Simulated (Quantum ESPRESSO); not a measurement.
# BaFeF4: which magnetic order is lowest, part 2 of 2

Wanted: the moments of BaFeF4 and the energy of each order that was tried.

Quantum ESPRESSO 7.5; PBEsol; plane waves with GBRV 1.5 PBEsol potentials, no spin-orbit coupling.

So far, absolute magnetization (μB): step 2 (run 1 (ferro ++)) 8.04.

## Step 3: Run 2, typed as antiferro +−

Input file pw.in:

```
&CONTROL
  calculation = 'scf'
  prefix = 'pwscf'
  outdir = './tmp'
  pseudo_dir = './pseudo'
  disk_io = 'nowf'
/
&SYSTEM
  ibrav = 0
  nat = 12
  ntyp = 4
  ecutwfc = 40
  ecutrho = 280
  nbnd = 70
  occupations = 'smearing'
  smearing = 'fd'
  degauss = 0.00367493
  nspin = 2
  starting_magnetization(1) = 0
  starting_magnetization(2) = 0.25
  starting_magnetization(3) = -0.25
  starting_magnetization(4) = 0
/
&ELECTRONS
  conv_thr = 2.4d-08
  electron_maxstep = 150
  mixing_beta = 0.3
/
ATOMIC_SPECIES
Ba    137.3270 ba_pbesol_v1.uspp.F.UPF
Fe1    55.8450 fe_pbesol_v1.5.uspp.F.UPF
Fe2    55.8450 fe_pbesol_v1.5.uspp.F.UPF
F      18.9984 f_pbesol_v1.4.uspp.F.UPF
CELL_PARAMETERS angstrom
   2.1200000000   -7.4365000000    0.0000000000
   2.1200000000    7.4365000000    0.0000000000
   0.0000000000    0.0000000000    5.8340000000
ATOMIC_POSITIONS crystal
Ba      0.1507600000    0.8492400000    0.9600000000
Ba      0.8492400000    0.1507600000    0.4600000000
Fe1     0.5864700000    0.4135300000    0.5011600000
Fe2     0.4135300000    0.5864700000    0.0011600000
F       0.0799000000    0.9201000000    0.5074000000
F       0.9201000000    0.0799000000    0.0074000000
F       0.6690000000    0.3310000000    0.2236000000
F       0.3310000000    0.6690000000    0.7236000000
F       0.6989000000    0.3011000000    0.6990000000
F       0.3011000000    0.6989000000    0.1990000000
F       0.4689000000    0.5311000000    0.3355000000
F       0.5311000000    0.4689000000    0.8355000000
K_POINTS automatic
6 6 6 0 0 0
```

Started as:

```bash
$ OMP_NUM_THREADS=1 mpirun -n 4 pw.x -nk 4 -in pw.in > pw.out
```

What it wrote:

```text
[banner, memory and clock lines left out]
Program PWSCF v.7.5 starts

     Message from routine setup:
     using ibrav=0 with symmetry is DISCOURAGED, use correct ibrav instead

     bravais-lattice index     =            0
     lattice parameter (alat)  =      14.6128  a.u.
     unit-cell volume          =    1241.3592 (a.u.)^3
     number of atoms/cell      =           12
     number of atomic types    =            4
     number of electrons       =       108.00
     number of Kohn-Sham states=           70
     kinetic-energy cutoff     =      40.0000  Ry
     charge density cutoff     =     280.0000  Ry
     scf convergence threshold =      2.4E-08
     mixing beta               =       0.3000
     number of iterations used =            8  plain     mixing
     Exchange-correlation= SLA  PW   PSX  PSC
                           (   1   4  10   8   0   0   0)

     celldm(1)=  14.612842  celldm(2)=   0.000000  celldm(3)=   0.000000
     celldm(4)=   0.000000  celldm(5)=   0.000000  celldm(6)=   0.000000

     crystal axes: (cart. coord. in units of alat)
               a(1) = (   0.274157  -0.961685   0.000000 )
               a(2) = (   0.274157   0.961685   0.000000 )
               a(3) = (   0.000000   0.000000   0.754450 )

     reciprocal axes: (cart. coord. in units 2 pi/alat)
               b(1) = (  1.823770 -0.519921  0.000000 )
               b(2) = (  1.823770  0.519921 -0.000000 )
               b(3) = ( -0.000000  0.000000  1.325468 )

     PseudoPot. # 1 for Ba read from file:
     ba_pbesol_v1.uspp.F.UPF
     Pseudo is Ultrasoft + core correction, Zval = 10.0

     PseudoPot. # 2 for Fe read from file:
     fe_pbesol_v1.5.uspp.F.UPF
     Pseudo is Ultrasoft + core correction, Zval = 16.0

     PseudoPot. # 3 for Fe read from file:
     fe_pbesol_v1.5.uspp.F.UPF
     Pseudo is Ultrasoft + core correction, Zval = 16.0

     PseudoPot. # 4 for F  read from file:
     f_pbesol_v1.4.uspp.F.UPF
     Pseudo is Ultrasoft, Zval =  7.0

     atomic species   valence    mass     pseudopotential
     Ba               10.00   137.32700     Ba( 1.00)
     Fe1              16.00    55.84500     Fe( 1.00)
     Fe2              16.00    55.84500     Fe( 1.00)
     F                 7.00    18.99840     F ( 1.00)

     Starting magnetic structure
     atomic species   magnetization
     Ba              0.000
     Fe1             0.250
     Fe2            -0.250
     F               0.000

      2 Sym. Ops. (no inversion) found

   Cartesian axes

     site n.     atom                  positions (alat units)
         1        Ba     tau(   1) = (   0.2741574   0.6717176   0.7242722  )
         2        Ba     tau(   2) = (   0.2741574  -0.6717176   0.3470471  )
         3        Fe1    tau(   3) = (   0.2741574  -0.1663138   0.3781003  )
         4        Fe2    tau(   4) = (   0.2741574   0.1663138   0.0008752  )
         5        F      tau(   5) = (   0.2741574   0.8080076   0.3828081  )
         6        F      tau(   6) = (   0.2741574  -0.8080076   0.0055829  )
         7        F      tau(   7) = (   0.2741574  -0.3250495   0.1686951  )
         8        F      tau(   8) = (   0.2741574   0.3250495   0.5459202  )
         9        F      tau(   9) = (   0.2741574  -0.3825582   0.5273607  )
        10        F      tau(  10) = (   0.2741574   0.3825582   0.1501356  )
        11        F      tau(  11) = (   0.2741574   0.0598168   0.2531181  )
        12        F      tau(  12) = (   0.2741574  -0.0598168   0.6303432  )

     number of k points=    68  Fermi-Dirac smearing, width (Ry)=  0.0037
                       cart. coord. in units 2pi/alat
        k(    1) = (   0.0000000   0.0000000   0.0000000), wk =   0.0046296
        k(    2) = (   0.0000000   0.0000000   0.2209114), wk =   0.0092593
        k(    3) = (   0.0000000   0.0000000   0.4418228), wk =   0.0092593
        k(    4) = (   0.0000000   0.0000000  -0.6627342), wk =   0.0046296
        k(    5) = (   0.3039616   0.0866535   0.0000000), wk =   0.0185185
        [... 63 further k-points ...]

     Dense  grid:    98329 G-vectors     FFT dimensions: (  80,  80,  60)

     Smooth grid:    42401 G-vectors     FFT dimensions: (  60,  60,  45)

     Check: negative core charge=   -0.000017
     Generating pointlists ...
     new r_m :   0.1405 (alat units)  2.0525 (a.u.) for type    1
     new r_m :   0.1066 (alat units)  1.5574 (a.u.) for type    2
     new r_m :   0.1066 (alat units)  1.5574 (a.u.) for type    3
     new r_m :   0.1066 (alat units)  1.5574 (a.u.) for type    4

     Initial potential from superposition of free atoms

     starting charge     105.9724, renormalised to     108.0000

     negative rho (up, down):  9.869E-02 9.869E-02
     Starting wfcs are   84 randomized atomic wfcs

     Self-consistent Calculation

     iteration #  1     ecut=    40.00 Ry     beta= 0.30
     Davidson diagonalization with overlap
     ethr =  1.00E-02,  avg # of iterations =  2.0

     Threshold (ethr) on eigenvalues was too large:
     Diagonalizing with lowered threshold

     Davidson diagonalization with overlap
     ethr =  5.57E-04,  avg # of iterations =  1.4

     negative rho (up, down):  9.568E-02 9.568E-02

     total energy              =   -1030.01232543 Ry
     estimated scf accuracy    <       0.60018608 Ry

     total magnetization       =     0.00 Bohr mag/cell
     absolute magnetization    =     7.74 Bohr mag/cell

     iteration #  2     ecut=    40.00 Ry     beta= 0.30
     Davidson diagonalization with overlap
     ethr =  5.56E-04,  avg # of iterations =  2.4

     negative rho (up, down):  9.354E-02 9.354E-02

     total energy              =   -1030.08517090 Ry
     estimated scf accuracy    <       0.09796301 Ry

     total magnetization       =    -0.00 Bohr mag/cell
     absolute magnetization    =     7.80 Bohr mag/cell

     [... further iterations left out ...]

     iteration # 15     ecut=    40.00 Ry     beta= 0.30
     Davidson diagonalization with overlap
     ethr =  7.08E-11,  avg # of iterations =  2.3

     negative rho (up, down):  9.028E-02 9.028E-02

     total energy              =   -1030.10043497 Ry
     estimated scf accuracy    <       0.00000004 Ry

     total magnetization       =    -0.00 Bohr mag/cell
     absolute magnetization    =     7.86 Bohr mag/cell

     iteration # 16     ecut=    40.00 Ry     beta= 0.30
     Davidson diagonalization with overlap
     ethr =  3.29E-11,  avg # of iterations =  2.0

     negative rho (up, down):  9.028E-02 9.028E-02

     Magnetic moment per site  (integrated on atomic sphere of radius R)
     atom   1 (R=0.140)  charge=  6.2712  magn= -0.0007
     atom   2 (R=0.140)  charge=  6.2712  magn=  0.0007
     atom   3 (R=0.107)  charge= 13.2022  magn=  3.3301
     atom   4 (R=0.107)  charge= 13.2021  magn= -3.3302
     atom   5 (R=0.107)  charge=  6.4682  magn=  0.0803
     atom   6 (R=0.107)  charge=  6.4682  magn= -0.0803
     atom   7 (R=0.107)  charge=  6.4908  magn=  0.0502
     atom   8 (R=0.107)  charge=  6.4908  magn= -0.0502
     atom   9 (R=0.107)  charge=  6.4986  magn=  0.0460
     atom  10 (R=0.107)  charge=  6.4986  magn= -0.0460
     atom  11 (R=0.107)  charge=  6.4952  magn=  0.0159
     atom  12 (R=0.107)  charge=  6.4951  magn= -0.0159

     End of self-consistent calculation

     Number of k-points >= 100: set verbosity='high' to print the bands.

     the Fermi energy is     8.8876 ev

!    total energy              =   -1030.10043505 Ry
     estimated scf accuracy    <       0.00000001 Ry
     smearing contrib. (-TS)   =      -0.00616306 Ry
     internal energy E=F+TS    =   -1030.09427199 Ry

     The total energy is F=E-TS. E is the sum of the following terms:
     one-electron contribution =    -648.95188229 Ry
     hartree contribution      =     380.12727631 Ry
     xc contribution           =    -187.19748270 Ry
     ewald contribution        =    -574.07218331 Ry

     total magnetization       =    -0.00 Bohr mag/cell
     absolute magnetization    =     7.86 Bohr mag/cell

     convergence has been achieved in  16 iterations
```

Run time: 8.1 min. Hardware: 4 MPI ranks of Arm Neoverse V2, shared host; peak memory 1.8 GiB.

Spin moment in the atom's sphere by atom:

```
atom  spin moment in the atom's sphere (μB)
 Ba1                                   0.00
 Ba2                                   0.00
 Fe3                                   3.33
 Fe4                                  -3.33
  F5                                   0.08
  F6                                  -0.08
  F7                                   0.05
  F8                                  -0.05
  F9                                   0.05
 F10                                  -0.05
 F11                                   0.02
 F12                                  -0.02
```

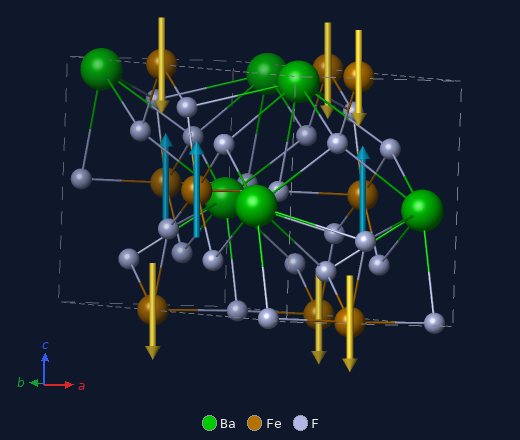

Spin moment in the atom's sphere as arrows, the longest 3.33 μB. Up and down stand for the sign. Arrows give size and sign along the axis of quantisation, drawn up and down the page. The two directions have two colours. Some periodic images of atoms are drawn too.

Read from the output:

```
smearing term TS       : 0.08385 eV
magnetization          : 0 μB
absolute magnetization : 7.864 μB
final state            : antiferromagnetic
```

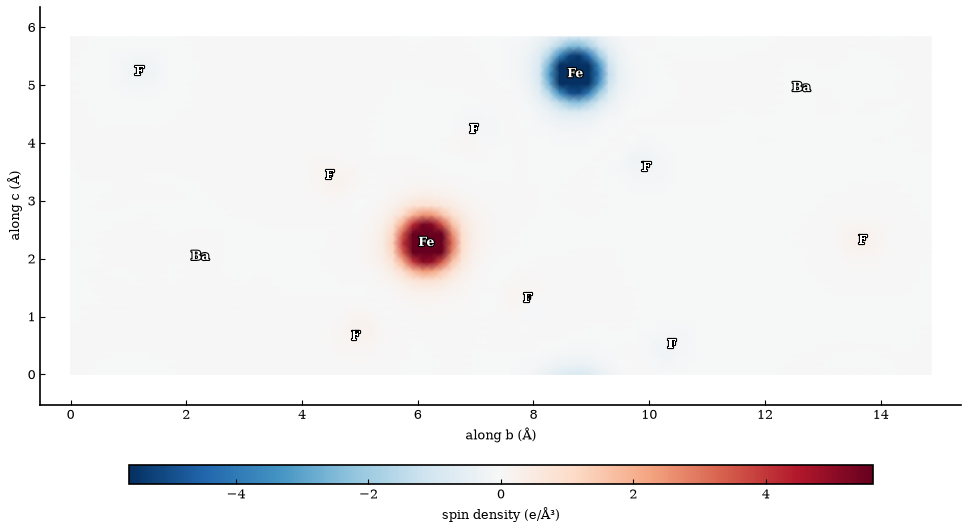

Spin density in the bc plane of the conventional cell at fractional x = 0.000, with atoms of Ba and Fe and F within 0.2 Å of it. The map starts off the cell's origin, so that atoms lie inside it.

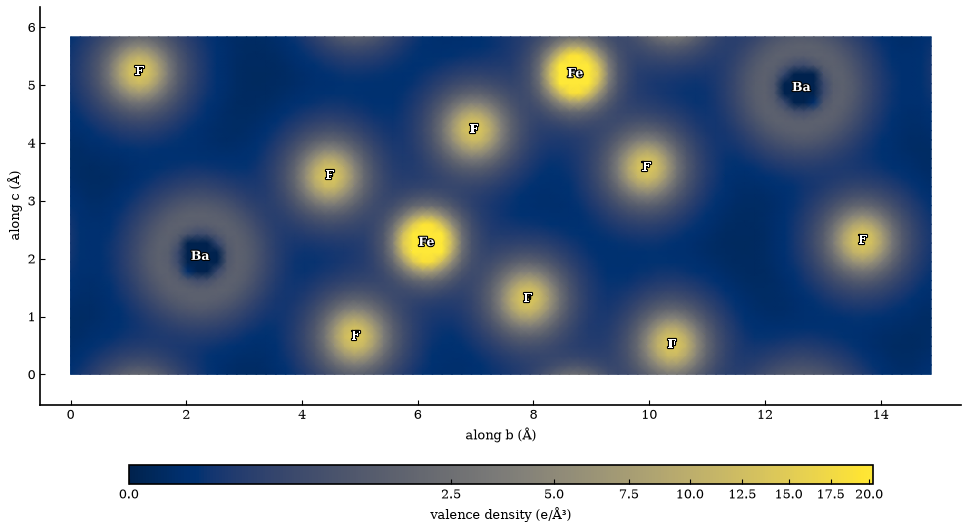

Valence density in the bc plane of the conventional cell at fractional x = 0.000, with atoms of Ba and Fe and F within 0.2 Å of it. It is the smooth field of the valence electrons, not physical close to the nuclei. The map starts off the cell's origin, so that atoms lie inside it. The colour scale is stretched toward low values.

## Step 4: Ranking

An order is kept where moments of 0.15 μB or more survive with the typed signs; meshes match where a doubled cell samples the same k points as the first cell.

Orders:

```
       start        final state  typed order kept  energy over the lowest (meV a seeded atom)  largest site moment (μB)  net moment (μB a cell of the first run)  mesh matched  CPU time (s)
    ferro ++      ferromagnetic               yes                                       11.42                     3.353                                        8           yes          1627
antiferro +-  antiferromagnetic               yes                                           0                      3.33                                        0           yes          1938
```

## Step 5: Summary of results

```
lowest state found      : antiferromagnetic (from antiferro +-)
largest site moment     : 3.33 μB
next state with moments : ferromagnetic, 11.4 meV a seeded atom higher
```

What this shows: The smearing terms TS of the orders run from 42 to 46 meV a seeded atom, so the differences would change at a smaller width: an order with a larger TS is lowered more by the smearing. Only these 2 starts were compared; other wavevectors, canted and longer-period orders were not. No Hubbard term acts here. In such compounds local and semilocal functionals without one often delocalise the d electrons, and can shrink or lose moments and miss the size, sign and order of the couplings. The smearing term is large for its width, so states at the Fermi level are partly filled: at this level the cell is a metal or has a gap of a few widths at most.

[Logs and program files are shortened in this print: banners, set-up blocks, solver, clock and traceback lines can be left out without a mark of their own.]

[Logs are printed without paths, hosts, clocks, repeated set-up lines and the standing remarks that a program may print on its own settings, such as how far it seeks lower states.]

[Hosts, paths, dates, database ids (printed as entryN), source tags and the programs' standing remarks are cut or masked in the printed files.]

[Where a cell is said to come from a database of computed structures, the database is the Materials Project.]
